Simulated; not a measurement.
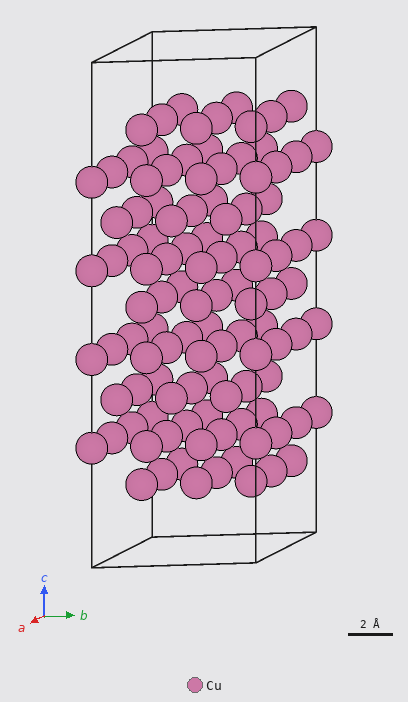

The structure as given in the input (spheres-only view of the 3 × 3 repeat of the cell, with the vacuum cut short, seen slightly off an axis). An atom can appear more than once, as a periodic image.

# Geometry relaxation, with input and output: Cu (part 1 of 2)

The run: geometry relaxation of Cu (slab, 9 atoms in the cell). Method and program: DFT PBEsol, scalar-relativistic, plane waves, PAW, no spin polarisation.

The structure derives from a Materials Project entry. The input holds or restrains some coordinates. Forces given for the steps count only the free coordinates. It belongs to a series of runs on one base structure; here: clean slab, lower half held.

### What the program printed
```
Engine: dft, x86_64-unknown-linux-gnu
Pseudopotentials: kind: paw
Pseudopotential: Cu, paw, valence charge 19, recommended cutoff 420 eV (normal), Cu.paw
Functional definition: PBEsol
  exchange = pbesol_x
  correlation = pbesol_c
Crystal: 9 atoms, lattice volume = 184.045 Å³
Basis set: ecut = 420 eV, 3621 PW (Γ), exchange–correlation on 36×36×450 points (8 copies of the dense FFT grid, shifted against one another)
Bands: 103, of which v1, the nominal top of the filled ones, is band 86 counted from 1 (85 counted from 0)
Symmetry: 6 space group operations
k-points: 19 of 144 (time reversal used)
Non-local potential: Cu, projectors of the file, l = 0: 3, l = 1: 2, l = 2: 3, l = 3: 1
PAW form: soft (Blöchl's): semilocal exchange-correlation on the pseudo side does not see the compensation charge
PAW frozen core: Cu, regenerated for the run's functional, and the local potential with it (the file was generated under x = pbe(κ = 0.804, μ = 0.2195149727645171), c = pbe(β = 0.06672455060314922))
PAW one-centre angular grid: Cu, 590 points (default); XC on 64 Gauss nodes
Initial density: superposition of atomic densities (neutral atoms: chi_scale 0, normalization atom), corrected by the library's trained network
Initial wavefunctions: pseudopotential atomic-orbital guess
Functional: x = pbesol(κ = 0.804, μ = 0.12345679012345678), c = pbesol(β = 0.046)
SCF iter   1: F=—  HF=-59297.838464 eV  |F-HF|=—  |Δ(HF+E_count)|=         —  Δρ=1.64e-2  dr2=2.99e-1  ethr=1.77e-3  p=0.000 e·Å  D=4.71e-13 V/Å  ΔV_dip=-0.00 eV  dr2_dipole=2.46e-7  V_vac-E_F(+/−)=4.80/4.80 eV  ⟨swp⟩=6.6  Hψ=7683  notcnv=0  defer=77
efield: sawtooth ramp at fractional position 0.9800 (placed from the atoms, in the widest stretch of the axis that holds none; the zero of the levels goes with the place), width 0.0400; the density the first Hamiltonian is built on has a dipole p = 0.000 e·Å; the dipole correction subtracts the counter field D = 4.71e-13 V/Å, which shifts the + side's vacuum level by -0.00 eV against the − side's; the planar-averaged density in the ramp window peaks in size at 4.7e-5 e/Å³
preconditioner: auto → LDOS  [metal: Δε(μ)=0.090 eV  Ē_g=9.393 eV  σ=0.100 eV  W_gap=0.46  n_scr=28 (ndim 8)  ℏωp=27.2 eV  f_vac=0.427  D(μ)=2.43/eV (n_scr^D=16)  β→1.0]
SCF iter   2: F=—  HF=-59298.392613 eV  |F-HF|=—  |Δ(HF+E_count)|=   5.54e-1  Δρ=4.82e-2  dr2=2.33e0  ethr=1.75e-4  p=0.000 e·Å  D=1.85e-5 V/Å  ΔV_dip=-0.00 eV  dr2_dipole=3.80e-6  V_vac-E_F(+/−)=5.20/5.20 eV  ⟨swp⟩=3.0  Hψ=4844  notcnv=0  defer=182
SCF iter   3: F=—  HF=-59297.784372 eV  |F-HF|=—  |Δ(HF+E_count)|=   6.08e-1  Δρ=3.87e-3  dr2=1.70e-2  ethr=1.75e-4  p=0.000 e·Å  D=1.02e-5 V/Å  ΔV_dip=-0.00 eV  dr2_dipole=3.06e-7  V_vac-E_F(+/−)=4.95/4.95 eV  ⟨swp⟩=2.5  Hψ=3844  notcnv=0  defer=182
SCF iter   4: F=—  HF=-59297.780273 eV  |F-HF|=—  |Δ(HF+E_count)|=   4.10e-3  Δρ=1.82e-3  dr2=3.73e-3  ethr=9.94e-6  p=-0.000 e·Å  D=-5.23e-6 V/Å  ΔV_dip=0.00 eV  dr2_dipole=8.76e-9  V_vac-E_F(+/−)=4.96/4.96 eV  ⟨swp⟩=2.5  Hψ=3569  notcnv=0  defer=182
SCF iter   5: F=—  HF=-59297.779528 eV  |F-HF|=—  |Δ(HF+E_count)|=   7.44e-4  Δρ=3.91e-4  dr2=3.64e-4  ethr=2.18e-6  p=-0.000 e·Å  D=-5.96e-7 V/Å  ΔV_dip=0.00 eV  dr2_dipole=3.34e-9  V_vac-E_F(+/−)=4.98/4.98 eV  ⟨swp⟩=2.2  Hψ=2966  notcnv=0  defer=182
SCF iter   6: F=—  HF=-59297.779516 eV  |F-HF|=—  |Δ(HF+E_count)|=   1.23e-5  Δρ=1.74e-4  dr2=6.28e-5  ethr=2.13e-7  p=0.000 e·Å  D=2.02e-7 V/Å  ΔV_dip=-0.00 eV  dr2_dipole=3.01e-10  V_vac-E_F(+/−)=4.98/4.98 eV  ⟨swp⟩=1.9  Hψ=2526  notcnv=0  defer=182
SCF iter   7: F=—  HF=-59297.779524 eV  |F-HF|=—  |Δ(HF+E_count)|=   8.11e-6  Δρ=1.27e-4  dr2=2.90e-5  ethr=1.32e-8  p=0.000 e·Å  D=3.90e-7 V/Å  ΔV_dip=-0.00 eV  dr2_dipole=1.23e-10  V_vac-E_F(+/−)=4.99/4.99 eV  ⟨swp⟩=21.5  Hψ=23225  notcnv=0
SCF iter   8: F=-59297.779521 eV  HF=-59297.779522 eV  |F-HF|=4.52e-7  |Δ(HF+E_count)|=   2.36e-6  Δρ=1.88e-5  dr2=1.12e-6  ethr=1.32e-8  p=0.000 e·Å  D=1.23e-7 V/Å  ΔV_dip=-0.00 eV  dr2_dipole=1.80e-12  V_vac-E_F(+/−)=4.99/4.99 eV  ⟨swp⟩=14.9  Hψ=19792  notcnv=0
SCF 1 converged in 8 iterations: F = -59297.779521 eV  dr2 = 1.12e-6
  greatest PAW one-centre occupation: 1.000 electrons in one spin orbital (limit 2), on the Cu atom at site 0 (counted from 0), in its partial waves of l = 0
relax step   1: F+E_penalty+E_count = -59297.77952120 eV  Δ(F+E_penalty+E_count) = +0.000e0 eV  max|allowed force component| = 8.999e-2 eV/Å  Δτ_max = 0.0000 Å  (8 SCF iters, dr2 threshold 2.25e-5 eV, accepted)
Initial density: handed on by an earlier stage of this run
Initial wavefunctions: those handed on with the density
iter 1 solved again at ethr=1.26e-6 eV; its pass at ethr=3.10e-3 eV (dr2=2.15e-3 eV) is discarded
SCF iter   1: F=—  HF=-59297.781322 eV  |F-HF|=—  |Δ(HF+E_count)|=         —  Δρ=1.34e-3  dr2=1.80e-3  ethr=1.26e-6  p=0.000 e·Å  D=3.86e-8 V/Å  ΔV_dip=-0.00 eV  dr2_dipole=1.37e-4  V_vac-E_F(+/−)=4.99/4.99 eV  ⟨swp⟩=2.6  Hψ=5775  notcnv=0  defer=182
efield: sawtooth ramp at fractional position 0.9800 (handed on by an earlier solve), width 0.0400; the density the first Hamiltonian is built on has a dipole p = 0.000 e·Å; the dipole correction subtracts the counter field D = 3.86e-8 V/Å, which shifts the + side's vacuum level by -0.00 eV against the − side's; the planar-averaged density in the ramp window peaks in size at 1.9e-5 e/Å³
preconditioner: auto → LDOS  [insulator: Δε(μ)=0.143 eV  Ē_g=9.540 eV  σ=0.100 eV  W_gap=0.68  n_scr=28 (ndim 8)  ℏωp=27.2 eV  f_vac=0.427  D(μ)=2.48/eV (n_scr^D=16)  ε∞_Penn≈9.2  β→1.0]
SCF iter   2: F=—  HF=-59297.780897 eV  |F-HF|=—  |Δ(HF+E_count)|=   4.26e-4  Δρ=1.04e-3  dr2=1.86e-3  ethr=1.05e-6  p=-0.000 e·Å  D=-4.48e-4 V/Å  ΔV_dip=0.01 eV  dr2_dipole=2.75e-4  V_vac-E_F(+/−)=5.02/5.00 eV  ⟨swp⟩=2.2  Hψ=3341  notcnv=0  defer=182
SCF iter   3: F=—  HF=-59297.780860 eV  |F-HF|=—  |Δ(HF+E_count)|=   3.71e-5  Δρ=1.14e-3  dr2=1.44e-3  ethr=1.05e-6  p=0.001 e·Å  D=9.29e-4 V/Å  ΔV_dip=-0.03 eV  dr2_dipole=1.12e-6  V_vac-E_F(+/−)=4.97/5.00 eV  ⟨swp⟩=2.2  Hψ=3337  notcnv=0  defer=182
SCF iter   4: F=—  HF=-59297.780592 eV  |F-HF|=—  |Δ(HF+E_count)|=   2.67e-4  Δρ=3.11e-4  dr2=1.97e-4  ethr=8.44e-7  p=0.001 e·Å  D=6.58e-4 V/Å  ΔV_dip=-0.02 eV  dr2_dipole=9.73e-5  V_vac-E_F(+/−)=4.98/5.00 eV  ⟨swp⟩=2.1  Hψ=2708  notcnv=0  defer=182
SCF iter   5: F=—  HF=-59297.780542 eV  |F-HF|=—  |Δ(HF+E_count)|=   5.01e-5  Δρ=7.94e-5  dr2=1.41e-5  ethr=1.15e-7  p=0.000 e·Å  D=3.77e-4 V/Å  ΔV_dip=-0.01 eV  dr2_dipole=2.71e-6  V_vac-E_F(+/−)=4.99/5.00 eV  ⟨swp⟩=2.1  Hψ=2581  notcnv=0  defer=182
SCF iter   6: F=—  HF=-59297.780399 eV  |F-HF|=—  |Δ(HF+E_count)|=   1.43e-4  Δρ=4.12e-5  dr2=4.24e-6  ethr=8.27e-9  p=0.000 e·Å  D=3.02e-4 V/Å  ΔV_dip=-0.01 eV  dr2_dipole=2.11e-6  V_vac-E_F(+/−)=4.99/5.00 eV  ⟨swp⟩=2.2  Hψ=3245  notcnv=0  defer=182
SCF iter   7: F=—  HF=-59297.780399 eV  |F-HF|=—  |Δ(HF+E_count)|=   6.51e-8  Δρ=7.68e-6  dr2=2.27e-7  ethr=2.48e-9  p=0.000 e·Å  D=2.79e-4 V/Å  ΔV_dip=-0.01 eV  dr2_dipole=1.48e-7  V_vac-E_F(+/−)=4.99/5.00 eV  ⟨swp⟩=2.1  Hψ=2562  notcnv=0  defer=182
SCF iter   8: F=-59297.780399 eV  HF=-59297.780399 eV  |F-HF|=6.76e-8  |Δ(HF+E_count)|=   1.17e-7  Δρ=4.64e-6  dr2=6.02e-8  ethr=5.85e-11  p=0.000 e·Å  D=2.66e-4 V/Å  ΔV_dip=-0.01 eV  dr2_dipole=3.05e-8  V_vac-E_F(+/−)=4.99/5.00 eV  ⟨swp⟩=16.8  Hψ=16332  notcnv=0
SCF 2 converged in 8 iterations: F = -59297.780399 eV  dr2 = 6.02e-8
relax step   2: F+E_penalty+E_count = -59297.78039928 eV  Δ(F+E_penalty+E_count) = -8.781e-4 eV  max|allowed force component| = 5.736e-2 eV/Å  Δτ_max = 0.0170 Å  (8 SCF iters, accepted)
SCF iter   1: F=—  HF=-59297.782993 eV  |F-HF|=—  |Δ(HF+E_count)|=         —  Δρ=2.12e-3  dr2=6.52e-3  ethr=2.53e-5  p=0.000 e·Å  D=2.66e-4 V/Å  ΔV_dip=-0.01 eV  dr2_dipole=2.31e-3  V_vac-E_F(+/−)=4.99/5.00 eV  ⟨swp⟩=3.1  Hψ=3782  notcnv=0  defer=182
efield: sawtooth ramp at fractional position 0.9800 (handed on by an earlier solve), width 0.0400; the density the first Hamiltonian is built on has a dipole p = 0.000 e·Å; the dipole correction subtracts the counter field D = 2.66e-4 V/Å, which shifts the + side's vacuum level by -0.01 eV against the − side's; the planar-averaged density in the ramp window peaks in size at 1.8e-5 e/Å³
preconditioner: auto → LDOS  [insulator: Δε(μ)=0.143 eV  Ē_g=9.550 eV  σ=0.100 eV  W_gap=0.68  n_scr=28 (ndim 8)  ℏωp=27.2 eV  f_vac=0.428  D(μ)=2.48/eV (n_scr^D=16)  ε∞_Penn≈9.1  β→1.0]
SCF iter   2: F=—  HF=-59297.781849 eV  |F-HF|=—  |Δ(HF+E_count)|=   1.14e-3  Δρ=1.67e-3  dr2=5.49e-3  ethr=3.81e-6  p=0.000 e·Å  D=2.41e-4 V/Å  ΔV_dip=-0.01 eV  dr2_dipole=5.50e-4  V_vac-E_F(+/−)=5.01/5.02 eV  ⟨swp⟩=2.3  Hψ=3818  notcnv=0  defer=182
SCF iter   3: F=—  HF=-59297.782031 eV  |F-HF|=—  |Δ(HF+E_count)|=   1.82e-4  Δρ=2.02e-3  dr2=4.47e-3  ethr=3.21e-6  p=0.002 e·Å  D=1.85e-3 V/Å  ΔV_dip=-0.06 eV  dr2_dipole=2.25e-5  V_vac-E_F(+/−)=4.94/5.00 eV  ⟨swp⟩=2.5  Hψ=3356  notcnv=0  defer=182
SCF iter   4: F=—  HF=-59297.781177 eV  |F-HF|=—  |Δ(HF+E_count)|=   8.54e-4  Δρ=4.96e-4  dr2=3.41e-4  ethr=2.61e-6  p=0.001 e·Å  D=1.22e-3 V/Å  ΔV_dip=-0.04 eV  dr2_dipole=4.62e-5  V_vac-E_F(+/−)=4.96/5.00 eV  ⟨swp⟩=2.0  Hψ=2781  notcnv=0  defer=182
SCF iter   5: F=—  HF=-59297.781109 eV  |F-HF|=—  |Δ(HF+E_count)|=   6.77e-5  Δρ=1.78e-4  dr2=5.55e-5  ethr=2.00e-7  p=0.001 e·Å  D=7.96e-4 V/Å  ΔV_dip=-0.03 eV  dr2_dipole=1.51e-5  V_vac-E_F(+/−)=4.98/5.01 eV  ⟨swp⟩=2.3  Hψ=3250  notcnv=0  defer=182
SCF iter   6: F=—  HF=-59297.780942 eV  |F-HF|=—  |Δ(HF+E_count)|=   1.67e-4  Δρ=5.63e-5  dr2=5.73e-6  ethr=3.24e-8  p=0.001 e·Å  D=7.63e-4 V/Å  ΔV_dip=-0.03 eV  dr2_dipole=1.74e-6  V_vac-E_F(+/−)=4.98/5.01 eV  ⟨swp⟩=2.1  Hψ=3131  notcnv=0  defer=182
SCF iter   7: F=—  HF=-59297.780942 eV  |F-HF|=—  |Δ(HF+E_count)|=   1.61e-7  Δρ=9.41e-6  dr2=7.62e-7  ethr=3.35e-9  p=0.001 e·Å  D=7.45e-4 V/Å  ΔV_dip=-0.02 eV  dr2_dipole=6.55e-7  V_vac-E_F(+/−)=4.98/5.01 eV  ⟨swp⟩=2.3  Hψ=2705  notcnv=0  defer=182
SCF iter   8: F=—  HF=-59297.780942 eV  |F-HF|=—  |Δ(HF+E_count)|=   2.88e-7  Δρ=1.61e-5  dr2=7.51e-7  ethr=4.46e-10  p=0.001 e·Å  D=7.17e-4 V/Å  ΔV_dip=-0.02 eV  dr2_dipole=3.61e-7  V_vac-E_F(+/−)=4.98/5.01 eV  ⟨swp⟩=2.1  Hψ=3046  notcnv=0  defer=182
SCF iter   9: F=—  HF=-59297.780942 eV  |F-HF|=—  |Δ(HF+E_count)|=   4.64e-8  Δρ=9.23e-6  dr2=1.66e-7  ethr=4.39e-10  p=0.001 e·Å  D=7.14e-4 V/Å  ΔV_dip=-0.02 eV  dr2_dipole=5.36e-8  V_vac-E_F(+/−)=4.98/5.01 eV  ⟨swp⟩=1.2  Hψ=1835  notcnv=0  defer=182
iter 10 did not close the SCF: its close was put off until two iterations running show no level that it waits for move by more than its bar (scf_convergence_deferred on its scf_iter line)
SCF iter  10: F=-59297.780942 eV  HF=-59297.780942 eV  |F-HF|=2.86e-8  |Δ(HF+E_count)|=   1.49e-8  Δρ=1.58e-6  dr2=6.77e-9  ethr=5.85e-11  p=0.001 e·Å  D=7.15e-4 V/Å  ΔV_dip=-0.02 eV  dr2_dipole=2.40e-9  V_vac-E_F(+/−)=4.98/5.01 eV  ⟨swp⟩=17.1  Hψ=15793  notcnv=0
iter 11 did not close the SCF: its close was put off until two iterations running show no level that it waits for move by more than its bar (scf_convergence_deferred on its scf_iter line)
SCF iter  11: F=-59297.780942 eV  HF=-59297.780942 eV  |F-HF|=8.30e-9  |Δ(HF+E_count)|=   2.66e-8  Δρ=8.16e-7  dr2=1.09e-9  ethr=3.96e-12  p=0.001 e·Å  D=7.15e-4 V/Å  ΔV_dip=-0.02 eV  dr2_dipole=1.46e-10  V_vac-E_F(+/−)=4.98/5.01 eV  ⟨swp⟩=8.4  Hψ=12796  notcnv=0
SCF iter  12: F=-59297.780942 eV  HF=-59297.780942 eV  |F-HF|=4.47e-9  |Δ(HF+E_count)|=   4.98e-9  Δρ=4.45e-7  dr2=4.21e-10  ethr=1.00e-12  p=0.001 e·Å  D=7.15e-4 V/Å  ΔV_dip=-0.02 eV  dr2_dipole=1.33e-10  V_vac-E_F(+/−)=4.98/5.01 eV  ⟨swp⟩=7.7  Hψ=11891  notcnv=0
SCF 3 converged in 12 iterations: F = -59297.780942 eV  dr2 = 4.21e-10
relax step   3: F+E_penalty+E_count = -59297.78094202 eV  Δ(F+E_penalty+E_count) = -5.427e-4 eV  max|allowed force component| = 1.469e-3 eV/Å  Δτ_max = 0.0270 Å  (12 SCF iters, accepted)
```

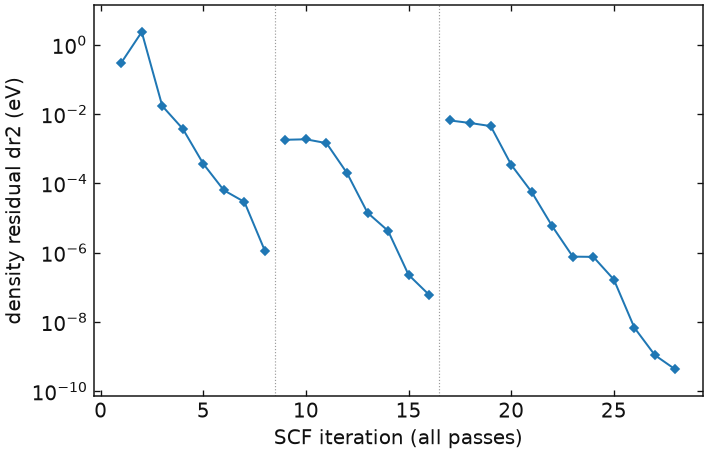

Convergence of the self-consistent field: density residual dr2 against the SCF iteration. The dotted lines part the SCF passes of the relaxation: geometry steps, rejected trials and re-solves on a re-selected basis. The passes take 8, 8 and 12 iterations.

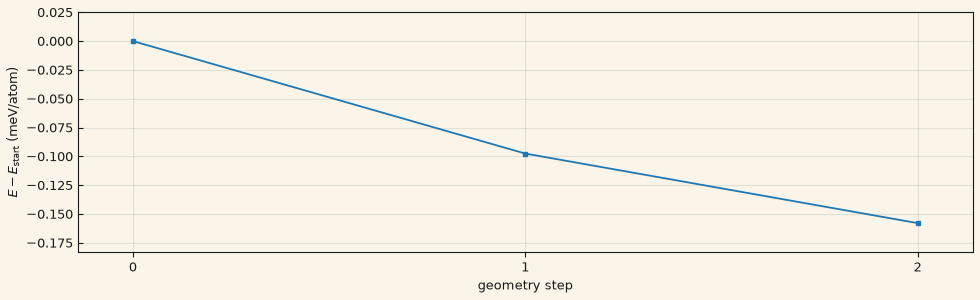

Progress of the restrained relaxation, step by step (the first geometry is step 0 here and step 1 in the log).

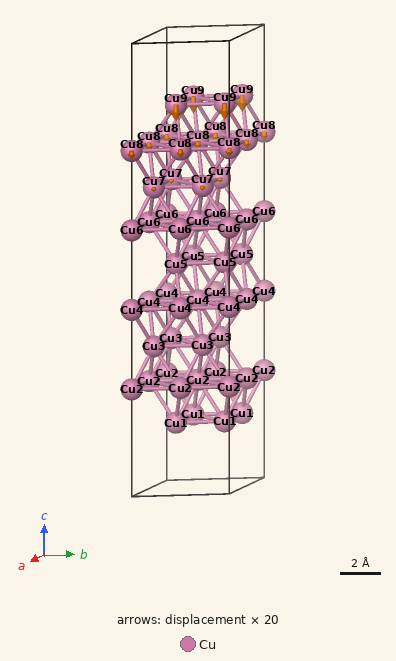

The starting structure with the displacements as orange arrows, magnified 20 times (ball-and-stick view of the 2 × 2 repeat of the cell, with the vacuum cut short, seen slightly off an axis). Cu9 moves most: 0.044 Å. The cell doesn't change. Among the contacts that change: Cu8–Cu9 2.521 → 2.503 Å, Cu6–Cu7 2.521 → 2.515 Å. After 2 geometry steps the energy has fallen by 0.2 meV per atom. The largest force component goes from 0.09 to 0.0015 eV/Å. (Atoms are counted from 1 in the order of the input.)

```
WARN: The output density's exchange-correlation potential varies sharply where the density is thin. Do not read a vacuum level from v_tot or v_xc, or from such a field of the output density. On a cell that repeats whose density bears no net charge and no dipole along the vacuum's axis use v_es (v_loc + v_h of the components); under efield.dipole_correction with no amplitude use v_es + v_field, which holds any external_charges[].barrier, or the levels of the report's work_function block, which leave it out; under a non-zero efield.amplitude the vacuum is tilted and has no level; on a cell that repeats and bears such a dipole with no correction it is tilted too, and efield.dipole_correction with no amplitude gives each side of its ramp a level where efield: is served; in a cell that repeats whose density bears a net charge (total_charge, or a fill off its count) it is curved and has none; of a slab under crystal.periodic whose density bears no net charge use v_es, which has a level on each side, short of where the two are joined; of another it falls or rises all the way out and has none; of a slab beside external_charges read slab_vacuum_level instead, which it has where they leave it neutral. The grid or the basis barely resolves most such structure, and the values can differ between equally converged runs; as a rule a tighter scf.convergence.dr2_threshold does not remove it. Where the density itself ripples (under the LDA too) a higher basis.ecutwfc lessens it. The files hold the spikes' plane waves up to the density's cutoff. Files: v_tot_of_output_density and the like, and their columns of v_z.tsv (output.write_potential); v_xc_of_output_density and the like, and their columns of v_comp_z.tsv (output.write_potential_components). Measured: with its Gaussian average of σ = 0.25 Å subtracted twice, the exchange-correlation potential is over 0.1 eV at 32 of the grid points where the equally averaged density (valence and model cores) is under 1e-3 e/Å³, and 0.192 eV at the most among them, at an averaged density of 1.0e-8 e/Å³. See output.write_potential in the manual, Limitations
SCF converged after 12 iterations
Free energy (F): -59297.780942 eV
Harris-Foulkes:  -59297.780942 eV  (|F-HF|=4.47e-9)
Internal energy: -59297.768457 eV  (E = F + TS)
E sigma→0 (E₀):  -59297.774700 eV
Entropy (-TS):   -0.012485 eV (-1.387 meV/atom)
Fermi energy:    7.472603 eV
Dipole field:    D = 0.000699 V/Å  (p = 0.000711 e·Å, saw-weighted, corrected)
Work function:   Φ+ = 4.9816 eV   Φ− = 5.0049 eV
Levels:          The Fermi level and band energies are counted from a zero that moves with the ramp; work functions are not
```

Run time: a run of the PBEsol relaxation behind this (9 atoms in its input) needed 86 s (wall time) on 2 threads of Intel Xeon Platinum 8488C (Sapphire Rapids), with a peak memory of 0.73 GiB. Launch command: `dft run input.yaml --threads 2 --pin off --max-ram 5120MiB --backend cpu --events-out ev --progress --plain --runs-dir out`. The host was shared with other jobs. The program was a development build.
